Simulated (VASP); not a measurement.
## KMgF3: gap on the k-mesh against volume scale, fitted and tested on a withheld row

System: KMgF3, 1 K, 1 Mg and 3 F in the cell, space group Pm-3m. From the study “KMgF3: structure and properties in VASP”.

Method: MS2; plane waves and PAW (K_sv, Mg, F); MS2; plane waves and PAW (K_sv, Mg, F) (VASP 6.6.1). Settings shared by all rows: PAW datasets (K_sv, Mg, F), PAW release PBE 64, 6×6×6 k-mesh, ENCUT 520 eV, ISMEAR 0, SIGMA 0.05 eV. Semilocal functionals usually underestimate gaps. No search among competing phases was made, and a listed structure need not be the one stable at ambient conditions. All values are for a static lattice at zero temperature.

Results; the value marked ? is withheld:

| volume scale | gap on the k-mesh (eV) |
| --- | --- |
| 0.94 | 8.3515 |
| 0.96 | ? |
| 0.98 | 7.9990 |
| 1 | 7.8343 |
| 1.02 | 7.6766 |
| 1.04 | 7.5256 |
| 1.06 | 7.3805 |

Fit the rows given and predict the gap on the k-mesh at volume scale = 0.96.

**Law.** While the same band edges bound the gap, it moves smoothly with the deformation; a parabola in u = ln(V/1) holds the slope and its change. In symbols, E_g = c0 + c1 u + c2 u², with gap on the k-mesh in eV.

**Fit.** Least squares on 6 rows gives c0 = 7.83433, c1 = -8.06304 and c2 = 4.75581.

| volume scale | u | computed | fit | computed − fit |
| --- | --- | --- | --- | --- |
| 0.94 | -0.061875 | 8.3515 | 8.35144 | 0.00006 |
| 0.98 | -0.020203 | 7.9990 | 7.99917 | -0.00017 |
| 1 | 0 | 7.8343 | 7.83433 | -0.00003 |
| 1.02 | 0.019803 | 7.6766 | 7.67653 | 0.00007 |
| 1.04 | 0.039221 | 7.5256 | 7.52541 | 0.00019 |
| 1.06 | 0.058269 | 7.3805 | 7.38065 | -0.00015 |

The slope at u = 0 is -8.06 eV per unit of ln V, the volume deformation potential of the gap.

**Prediction.** At volume scale = 0.96, u = -0.040822, so the law predicts 8.17140 eV. The computed value is 8.1713 eV, 0.00010 below the prediction (under 0.1 % of it). The row lies between fitted rows, so this is an interpolation. The miss is about equal to the rms residual of the fit, 0.00013.

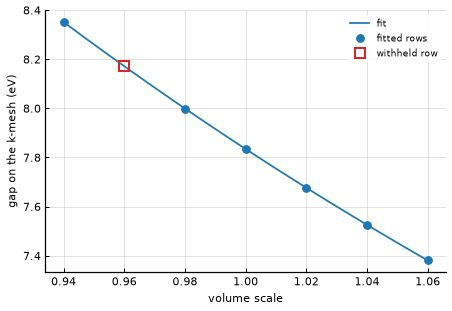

The rows, the fitted law and the withheld row.

Run times and hardware (VASP, SCF, MS2, KMgF3, 5 atoms, k-mesh 6×6×6, cutoff 520 eV): 3 runs, 27 s each, on 2 MPI ranks of AMD EPYC 9R45 (Zen 5), shared host.

[Hosts, paths, dates, database ids (printed as entryN), source tags and the programs' standing remarks are cut or masked in the printed files.]

[A measured line is paired with the nearest computed mode of its activity, which favours agreement.]

[In band tables of VASP the shares of atoms and orbitals are scaled to a sum of 1 inside the atoms' spheres.]
